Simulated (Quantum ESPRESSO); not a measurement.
## Band-structure run, with input and output: Ni3Pt (part 1 of 3)

- system: Ni3Pt (Pm-3m, 4 atoms in the cell)
- method: Kohn-Sham DFT of a periodic cell, PBEsol, GBRV 1.5 PBEsol, spin-polarised (Quantum ESPRESSO 7.5)

The structure derives from a Materials Project entry.

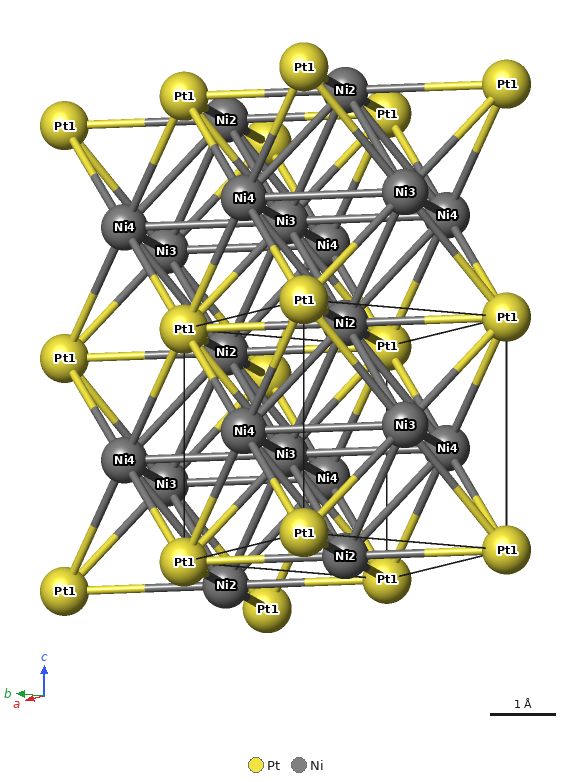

**Figure 1.** The structure as given in the input (ball-and-stick view of the cell of the calculation, repeated 2 × 1 × 2, seen at an oblique angle; atoms are numbered from 1 in the order of the input). An atom can appear more than once, as a periodic image.

### Key numbers

```tsv
quantity	value
outcome	converged
space group (tolerance 0.01 Å)	Pm-3m (221)
electrons treated	70
free energy	−16868.8437 eV
Fermi energy	19.268 eV
gap on the k-point mesh	none (metallic)
net moment of the cell	2.18 μB
integrated absolute moment	2.48 μB
pressure	−5.31 GPa
largest force (length of the vector)	under 0.001 eV/Å
hardware	2 threads of Arm Neoverse V2, 24 GiB of memory available, shared host
wall time	1.7 min (CPU time 3.4 min)
peak memory	0.3 GiB
```

### Notes

Notes on the run: negative rho. Spin–orbit coupling is left out, which matters for Pt. The cell is under a tension of 5.3 GPa at this level, so it is not at its equilibrium volume.

### Input
```
&CONTROL
  calculation = 'scf'
  prefix = 'pwscf'
  outdir = './tmp'
  pseudo_dir = './pseudo'
  tprnfor = .true.
  tstress = .true.
  disk_io = 'low'
/
&SYSTEM
  ibrav = 0
  nat = 4
  ntyp = 2
  ecutwfc = 45
  ecutrho = 360
  nbnd = 49
  occupations = 'smearing'
  smearing = 'fd'
  degauss = 0.00367493
  nspin = 2
  starting_magnetization(1) = 0
  starting_magnetization(2) = 0.0556
/
&ELECTRONS
  conv_thr = 8d-10
  electron_maxstep = 120
  mixing_beta = 0.3
/
ATOMIC_SPECIES
Pt   195.0840 pt_pbesol_v1.4.uspp.F.UPF
Ni    58.6934 ni_pbesol_v1.4.uspp.F.UPF
CELL_PARAMETERS angstrom
   3.6245667900    0.0000000000    0.0000000000
   0.0000000000    3.6245667900    0.0000000000
   0.0000000000    0.0000000000    3.6245667900
ATOMIC_POSITIONS crystal
Pt     0.0000000000    0.0000000000    0.0000000000
Ni     0.5000000000    0.5000000000    0.0000000000
Ni     0.0000000000    0.5000000000    0.5000000000
Ni     0.5000000000    0.0000000000    0.5000000000
K_POINTS automatic
7 7 7 0 0 0
```

### File bands.in
```
&CONTROL
  calculation = 'bands'
  prefix = 'pwscf'
  outdir = './tmp'
  pseudo_dir = './pseudo'
  disk_io = 'low'
  verbosity = 'high'
/
&SYSTEM
  ibrav = 0
  nat = 4
  ntyp = 2
  ecutwfc = 45
  ecutrho = 360
  nbnd = 49
  occupations = 'smearing'
  smearing = 'fd'
  degauss = 0.00367493
  nspin = 2
  starting_magnetization(1) = 0
  starting_magnetization(2) = 0.0556
/
&ELECTRONS
  conv_thr = 1d-08
  electron_maxstep = 120
  mixing_beta = 0.3
  diago_full_acc = .true.
  startingwfc = 'random'
/
ATOMIC_SPECIES
Pt   195.0840 pt_pbesol_v1.4.uspp.F.UPF
Ni    58.6934 ni_pbesol_v1.4.uspp.F.UPF
CELL_PARAMETERS angstrom
   3.6245667900    0.0000000000    0.0000000000
   0.0000000000    3.6245667900    0.0000000000
   0.0000000000    0.0000000000    3.6245667900
ATOMIC_POSITIONS crystal
Pt     0.0000000000    0.0000000000    0.0000000000
Ni     0.5000000000    0.5000000000    0.0000000000
Ni     0.0000000000    0.5000000000    0.5000000000
Ni     0.5000000000    0.0000000000    0.5000000000
K_POINTS crystal
60
 0.0000000000  0.0000000000  0.0000000000 1
 0.0000000000  0.0714285714  0.0000000000 1
 0.0000000000  0.1428571429  0.0000000000 1
 0.0000000000  0.2142857143  0.0000000000 1
 0.0000000000  0.2857142857  0.0000000000 1
 0.0000000000  0.3571428571  0.0000000000 1
 0.0000000000  0.4285714286  0.0000000000 1
 0.0000000000  0.5000000000  0.0000000000 1
 0.0714285714  0.5000000000  0.0000000000 1
 0.1428571429  0.5000000000  0.0000000000 1
 0.2142857143  0.5000000000  0.0000000000 1
 0.2857142857  0.5000000000  0.0000000000 1
 0.3571428571  0.5000000000  0.0000000000 1
 0.4285714286  0.5000000000  0.0000000000 1
 0.5000000000  0.5000000000  0.0000000000 1
 0.4545454545  0.4545454545  0.0000000000 1
 0.4090909091  0.4090909091  0.0000000000 1
 0.3636363636  0.3636363636  0.0000000000 1
 0.3181818182  0.3181818182  0.0000000000 1
 0.2727272727  0.2727272727  0.0000000000 1
 0.2272727273  0.2272727273  0.0000000000 1
 0.1818181818  0.1818181818  0.0000000000 1
 0.1363636364  0.1363636364  0.0000000000 1
 0.0909090909  0.0909090909  0.0000000000 1
 0.0454545455  0.0454545455  0.0000000000 1
 0.0000000000  0.0000000000  0.0000000000 1
 0.0357142857  0.0357142857  0.0357142857 1
 0.0714285714  0.0714285714  0.0714285714 1
 0.1071428571  0.1071428571  0.1071428571 1
 0.1428571429  0.1428571429  0.1428571429 1
 0.1785714286  0.1785714286  0.1785714286 1
 0.2142857143  0.2142857143  0.2142857143 1
 0.2500000000  0.2500000000  0.2500000000 1
 0.2857142857  0.2857142857  0.2857142857 1
 0.3214285714  0.3214285714  0.3214285714 1
 0.3571428571  0.3571428571  0.3571428571 1
 0.3928571429  0.3928571429  0.3928571429 1
 0.4285714286  0.4285714286  0.4285714286 1
 0.4642857143  0.4642857143  0.4642857143 1
 0.5000000000  0.5000000000  0.5000000000 1
 0.4545454545  0.5000000000  0.4545454545 1
 0.4090909091  0.5000000000  0.4090909091 1
 0.3636363636  0.5000000000  0.3636363636 1
 0.3181818182  0.5000000000  0.3181818182 1
 0.2727272727  0.5000000000  0.2727272727 1
 0.2272727273  0.5000000000  0.2272727273 1
 0.1818181818  0.5000000000  0.1818181818 1
 0.1363636364  0.5000000000  0.1363636364 1
 0.0909090909  0.5000000000  0.0909090909 1
 0.0454545455  0.5000000000  0.0454545455 1
 0.0000000000  0.5000000000  0.0000000000 1
 0.5000000000  0.5000000000  0.0000000000 1
 0.5000000000  0.5000000000  0.0625000000 1
 0.5000000000  0.5000000000  0.1250000000 1
 0.5000000000  0.5000000000  0.1875000000 1
 0.5000000000  0.5000000000  0.2500000000 1
 0.5000000000  0.5000000000  0.3125000000 1
 0.5000000000  0.5000000000  0.3750000000 1
 0.5000000000  0.5000000000  0.4375000000 1
 0.5000000000  0.5000000000  0.5000000000 1
```

Launch command:
```bash
OMP_NUM_THREADS=1 mpirun -n 2 pw.x -nk 2 -in pw.in > pw.out
OMP_NUM_THREADS=1 mpirun -n 2 pw.x -nk 2 -in bands.in > bands.out
```

### The program's output
```
This program is part of the open-source Quantum ESPRESSO suite
     for quantum simulation of materials; please cite
         "P. Giannozzi et al., J. Phys.:Condens. Matter 21 395502 (2009);
         "P. Giannozzi et al., J. Phys.:Condens. Matter 29 465901 (2017);
         "P. Giannozzi et al., J. Chem. Phys. 152 154105 (2020);
          URL
     in publications or presentations arising from this work. More details at

     Message from routine setup:
     using ibrav=0 with symmetry is DISCOURAGED, use correct ibrav instead

     K-points division:     npool     =       2
     Subspace diagonalization in iterative solution of the eigenvalue problem:
     a serial algorithm will be used

     G-vector sticks info
     --------------------
     sticks:   dense  smooth     PW     G-vecs:    dense   smooth      PW
     Sum        1353     673    197                37121    13133    2109

     Using Slab Decomposition

     bravais-lattice index     =            0
     lattice parameter (alat)  =       6.8494  a.u.
     unit-cell volume          =     321.3401 (a.u.)^3
     number of atoms/cell      =            4
     number of atomic types    =            2
     number of electrons       =        70.00
     number of Kohn-Sham states=           49
     kinetic-energy cutoff     =      45.0000  Ry
     charge density cutoff     =     360.0000  Ry
     scf convergence threshold =      8.0E-10
     mixing beta               =       0.3000
     number of iterations used =            8  plain     mixing
     Exchange-correlation= SLA  PW   PSX  PSC
                           (   1   4  10   8   0   0   0)

     celldm(1)=   6.849439  celldm(2)=   0.000000  celldm(3)=   0.000000
     celldm(4)=   0.000000  celldm(5)=   0.000000  celldm(6)=   0.000000

     crystal axes: (cart. coord. in units of alat)
               a(1) = (   1.000000   0.000000   0.000000 )
               a(2) = (   0.000000   1.000000   0.000000 )
               a(3) = (   0.000000   0.000000   1.000000 )

     reciprocal axes: (cart. coord. in units 2 pi/alat)
               b(1) = (  1.000000  0.000000  0.000000 )
               b(2) = (  0.000000  1.000000  0.000000 )
               b(3) = (  0.000000  0.000000  1.000000 )

     PseudoPot. # 1 for Pt read from file:
     pt_pbesol_v1.4.uspp.F.UPF
     Pseudo is Ultrasoft + core correction, Zval = 16.0
     Generated by new atomic code, or converted to UPF format
     Using radial grid of  985 points,  6 beta functions with:
                l(1) =   0
                l(2) =   0
                l(3) =   1
                l(4) =   1
                l(5) =   2
                l(6) =   2
     Q(r) pseudized with  8 coefficients,  rinner =    1.300   1.300   1.300
                                                       1.300   1.300

     PseudoPot. # 2 for Ni read from file:
     ni_pbesol_v1.4.uspp.F.UPF
     Pseudo is Ultrasoft + core correction, Zval = 18.0
     Generated by new atomic code, or converted to UPF format
     Using radial grid of  865 points,  6 beta functions with:
                l(1) =   0
                l(2) =   0
                l(3) =   1
                l(4) =   1
                l(5) =   2
                l(6) =   2
     Q(r) pseudized with 10 coefficients,  rinner =    0.980   0.980   0.980
                                                       0.980   0.980

     atomic species   valence    mass     pseudopotential
     Pt               16.00   195.08400     Pt( 1.00)
     Ni               18.00    58.69340     Ni( 1.00)

     Starting magnetic structure
     atomic species   magnetization
     Pt              0.000
     Ni              0.056

     48 Sym. Ops., with inversion, found

   Cartesian axes

     site n.     atom                  positions (alat units)
         1        Pt     tau(   1) = (   0.0000000   0.0000000   0.0000000  )
         2        Ni     tau(   2) = (   0.5000000   0.5000000   0.0000000  )
         3        Ni     tau(   3) = (   0.0000000   0.5000000   0.5000000  )
         4        Ni     tau(   4) = (   0.5000000   0.0000000   0.5000000  )

     number of k points=    20  Fermi-Dirac smearing, width (Ry)=  0.0037
                       cart. coord. in units 2pi/alat
        k(    1) = (   0.0000000   0.0000000   0.0000000), wk =   0.0029155
        k(    2) = (   0.0000000   0.0000000   0.1428571), wk =   0.0174927
        k(    3) = (   0.0000000   0.0000000   0.2857143), wk =   0.0174927
        k(    4) = (   0.0000000   0.0000000   0.4285714), wk =   0.0174927
        k(    5) = (   0.0000000   0.1428571   0.1428571), wk =   0.0349854
        k(    6) = (   0.0000000   0.1428571   0.2857143), wk =   0.0699708
        k(    7) = (   0.0000000   0.1428571   0.4285714), wk =   0.0699708
        k(    8) = (   0.0000000   0.2857143   0.2857143), wk =   0.0349854
        k(    9) = (   0.0000000   0.2857143   0.4285714), wk =   0.0699708
        k(   10) = (   0.0000000   0.4285714   0.4285714), wk =   0.0349854
        k(   11) = (   0.1428571   0.1428571   0.1428571), wk =   0.0233236
        k(   12) = (   0.1428571   0.1428571   0.2857143), wk =   0.0699708
        k(   13) = (   0.1428571   0.1428571   0.4285714), wk =   0.0699708
        k(   14) = (   0.1428571   0.2857143   0.2857143), wk =   0.0699708
        k(   15) = (   0.1428571   0.2857143   0.4285714), wk =   0.1399417
        k(   16) = (   0.1428571   0.4285714   0.4285714), wk =   0.0699708
        k(   17) = (   0.2857143   0.2857143   0.2857143), wk =   0.0233236
        k(   18) = (   0.2857143   0.2857143   0.4285714), wk =   0.0699708
        k(   19) = (   0.2857143   0.4285714   0.4285714), wk =   0.0699708
        k(   20) = (   0.4285714   0.4285714   0.4285714), wk =   0.0233236

     Dense  grid:    37121 G-vectors     FFT dimensions: (  45,  45,  45)

     Smooth grid:    13133 G-vectors     FFT dimensions: (  30,  30,  30)

     Check: negative core charge=   -0.000006
     Generating pointlists ...
     new r_m :   0.2917 (alat units)  1.9979 (a.u.) for type    1
     new r_m :   0.2917 (alat units)  1.9979 (a.u.) for type    2

     Initial potential from superposition of free atoms

     starting charge      63.5000, renormalised to      70.0000

     negative rho (up, down):  1.025E-01 1.025E-01
     Starting wfcs are   51 randomized atomic wfcs

     Self-consistent Calculation

     iteration #  1     ecut=    45.00 Ry     beta= 0.30
     Davidson diagonalization with overlap
     ethr =  1.00E-02,  avg # of iterations =  5.2

     negative rho (up, down):  9.706E-02 9.685E-02

     total energy              =   -1219.02029057 Ry
     estimated scf accuracy    <      86.20699214 Ry

     total magnetization       =     1.02 Bohr mag/cell
     absolute magnetization    =     1.08 Bohr mag/cell

     iteration #  2     ecut=    45.00 Ry     beta= 0.30
     Davidson diagonalization with overlap
     ethr =  1.00E-02,  avg # of iterations =  3.0

     negative rho (up, down):  9.161E-02 9.142E-02

     total energy              =   -1234.75510608 Ry
     estimated scf accuracy    <      41.19887371 Ry

     total magnetization       =     0.13 Bohr mag/cell
     absolute magnetization    =     0.18 Bohr mag/cell

     iteration #  3     ecut=    45.00 Ry     beta= 0.30
     Davidson diagonalization with overlap
     ethr =  1.00E-02,  avg # of iterations =  2.0

     negative rho (up, down):  9.116E-02 9.068E-02

     total energy              =   -1239.70568856 Ry
     estimated scf accuracy    <       0.93140513 Ry

     total magnetization       =     2.59 Bohr mag/cell
     absolute magnetization    =     2.73 Bohr mag/cell

     iteration #  4     ecut=    45.00 Ry     beta= 0.30
     Davidson diagonalization with overlap
     ethr =  1.33E-03,  avg # of iterations =  1.5

     negative rho (up, down):  9.062E-02 8.968E-02

     total energy              =   -1239.82750439 Ry
     estimated scf accuracy    <       0.06294294 Ry

     total magnetization       =     1.98 Bohr mag/cell
     absolute magnetization    =     2.17 Bohr mag/cell

     iteration #  5     ecut=    45.00 Ry     beta= 0.30
     Davidson diagonalization with overlap
     ethr =  8.99E-05,  avg # of iterations =  2.8

     negative rho (up, down):  8.977E-02 8.809E-02

     total energy              =   -1239.83539201 Ry
     estimated scf accuracy    <       0.00803830 Ry

     total magnetization       =     2.12 Bohr mag/cell
     absolute magnetization    =     2.34 Bohr mag/cell

     iteration #  6     ecut=    45.00 Ry     beta= 0.30
     Davidson diagonalization with overlap
     ethr =  1.15E-05,  avg # of iterations =  3.2

     negative rho (up, down):  8.949E-02 8.734E-02

     total energy              =   -1239.83600113 Ry
     estimated scf accuracy    <       0.00445016 Ry

     total magnetization       =     2.08 Bohr mag/cell
     absolute magnetization    =     2.33 Bohr mag/cell

     iteration #  7     ecut=    45.00 Ry     beta= 0.30
     Davidson diagonalization with overlap
     ethr =  6.36E-06,  avg # of iterations =  1.9

     negative rho (up, down):  8.957E-02 8.722E-02

     total energy              =   -1239.83666764 Ry
     estimated scf accuracy    <       0.00334143 Ry

     total magnetization       =     2.15 Bohr mag/cell
     absolute magnetization    =     2.42 Bohr mag/cell

     iteration #  8     ecut=    45.00 Ry     beta= 0.30
     Davidson diagonalization with overlap
     ethr =  4.77E-06,  avg # of iterations =  1.4

     negative rho (up, down):  8.955E-02 8.709E-02

     total energy              =   -1239.83710009 Ry
     estimated scf accuracy    <       0.00018854 Ry

     total magnetization       =     2.13 Bohr mag/cell
     absolute magnetization    =     2.41 Bohr mag/cell

     iteration #  9     ecut=    45.00 Ry     beta= 0.30
     Davidson diagonalization with overlap
     ethr =  2.69E-07,  avg # of iterations =  1.6

     negative rho (up, down):  8.964E-02 8.706E-02

     total energy              =   -1239.83713478 Ry
     estimated scf accuracy    <       0.00005456 Ry

     total magnetization       =     2.15 Bohr mag/cell
     absolute magnetization    =     2.43 Bohr mag/cell

     iteration # 10     ecut=    45.00 Ry     beta= 0.30
     Davidson diagonalization with overlap
     ethr =  7.79E-08,  avg # of iterations =  1.5

     negative rho (up, down):  8.965E-02 8.703E-02

     total energy              =   -1239.83714141 Ry
     estimated scf accuracy    <       0.00002910 Ry

     total magnetization       =     2.16 Bohr mag/cell
     absolute magnetization    =     2.45 Bohr mag/cell

     iteration # 11     ecut=    45.00 Ry     beta= 0.30
     Davidson diagonalization with overlap
     ethr =  4.16E-08,  avg # of iterations =  1.0

     negative rho (up, down):  8.970E-02 8.704E-02

     total energy              =   -1239.83713955 Ry
     estimated scf accuracy    <       0.00001349 Ry

     total magnetization       =     2.17 Bohr mag/cell
     absolute magnetization    =     2.46 Bohr mag/cell

     iteration # 12     ecut=    45.00 Ry     beta= 0.30
     Davidson diagonalization with overlap
     ethr =  1.93E-08,  avg # of iterations =  1.5

     negative rho (up, down):  8.967E-02 8.704E-02

     total energy              =   -1239.83714336 Ry
     estimated scf accuracy    <       0.00000088 Ry

     total magnetization       =     2.17 Bohr mag/cell
     absolute magnetization    =     2.48 Bohr mag/cell

     iteration # 13     ecut=    45.00 Ry     beta= 0.30
     Davidson diagonalization with overlap
     ethr =  1.26E-09,  avg # of iterations =  1.8

     negative rho (up, down):  8.967E-02 8.704E-02

     total energy              =   -1239.83714348 Ry
     estimated scf accuracy    <       0.00000017 Ry

     total magnetization       =     2.18 Bohr mag/cell
     absolute magnetization    =     2.47 Bohr mag/cell

     iteration # 14     ecut=    45.00 Ry     beta= 0.30
     Davidson diagonalization with overlap
     ethr =  2.49E-10,  avg # of iterations =  1.7

     negative rho (up, down):  8.967E-02 8.704E-02

     total energy              =   -1239.83714357 Ry
     estimated scf accuracy    <          3.8E-09 Ry

     total magnetization       =     2.18 Bohr mag/cell
     absolute magnetization    =     2.48 Bohr mag/cell

     iteration # 15     ecut=    45.00 Ry     beta= 0.30
     Davidson diagonalization with overlap
     ethr =  5.44E-12,  avg # of iterations =  3.1

     negative rho (up, down):  8.967E-02 8.704E-02

     total energy              =   -1239.83714358 Ry
     estimated scf accuracy    <          1.5E-09 Ry

     total magnetization       =     2.18 Bohr mag/cell
     absolute magnetization    =     2.48 Bohr mag/cell

     iteration # 16     ecut=    45.00 Ry     beta= 0.30
     Davidson diagonalization with overlap
     ethr =  2.08E-12,  avg # of iterations =  2.0

     negative rho (up, down):  8.967E-02 8.704E-02

     Magnetic moment per site  (integrated on atomic sphere of radius R)
     atom   1 (R=0.292)  charge= 13.4027  magn=  0.2970
     atom   2 (R=0.292)  charge= 16.8522  magn=  0.6673
     atom   3 (R=0.292)  charge= 16.8522  magn=  0.6673
     atom   4 (R=0.292)  charge= 16.8522  magn=  0.6673

     End of self-consistent calculation

 ------ SPIN UP ------------

          k = 0.0000 0.0000 0.0000 (  1647 PWs)   bands (ev):

   -84.1130 -84.0905 -84.0905 -44.6870 -44.6870 -44.6870 -44.6363 -44.6363
   -44.6363 -44.5693 -44.5693 -44.5693 -33.7129 -33.7129 -33.7129   9.6481
    13.1725  13.1725  14.1338  14.1338  14.1338  14.7585  16.6810  16.6810
    16.6810  17.8926  17.8926  18.5162  18.6568  18.6568  18.6568  18.9284
    18.9284  19.3428  19.3428  19.3428  21.3716  21.3716  21.3716  27.4086
    29.4781  29.4781  31.6378  31.6378  31.6378  34.1155  34.1155  34.1155
    39.4864

          k = 0.0000 0.0000 0.1429 (  1659 PWs)   bands (ev):

   -84.1120 -84.0915 -84.0905 -44.6840 -44.6840 -44.6823 -44.6371 -44.6371
   -44.6365 -44.5742 -44.5714 -44.5714 -33.7153 -33.7131 -33.7131   9.9197
    13.2986  13.3170  14.2114  14.2362  14.2362  14.8405  16.5807  16.7550
    16.7550  17.7966  17.9276  18.2330  18.2330  18.4273  18.6570  18.7584
    18.8293  18.8591  18.8591  19.3368  20.2496  22.3272  22.3272  27.8930
    29.2185  30.4754  31.5206  31.5226  31.5226  33.0156  33.7678  33.7678
    38.4760

          k = 0.0000 0.0000 0.2857 (  1643 PWs)   bands (ev):
```
